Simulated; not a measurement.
# Infrared spectrum of Be₂C from first principles

Be₂C (space group Fm3̄m, No. 225), a = 4.269 Å. The modes were computed with LDA by linear response. Each line is drawn with a width of 8 cm⁻¹, chosen for the plot; the lines are those of transverse modes, and the longitudinal ones of polar modes lie higher.

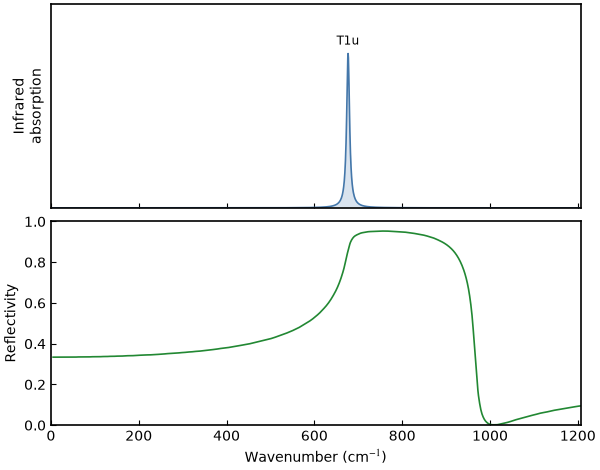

Of the 9 modes at the zone centre three are acoustic. The other 6 lie at two frequencies. Only the T1u mode at 676.8 cm⁻¹ shows in the infrared spectrum. The vibrations raise the dielectric constant from 6.84 (electrons alone) to 13.96. By the Lyddane–Sachs–Teller relation the longitudinal partner of the single infrared mode then lies at 967 cm⁻¹. More than 80 % of the light is reflected from about 670 to 935 cm⁻¹: the reststrahlen band. The reflectivity treats each mode as an oscillator whose damping is assumed to be 2 % of its frequency.

```
frequency (cm⁻¹)  modes  symmetry  infrared (strongest = 100)
           676.8      3       T1u                         100
           723.7      3       T2g                           0
```

The run (DFPT phonons, LDA, Be2C, 3 atoms, k-mesh 12×12×12, cutoff 1197.3 eV) took 28 s on 4 threads of Arm Neoverse V1, shared host.
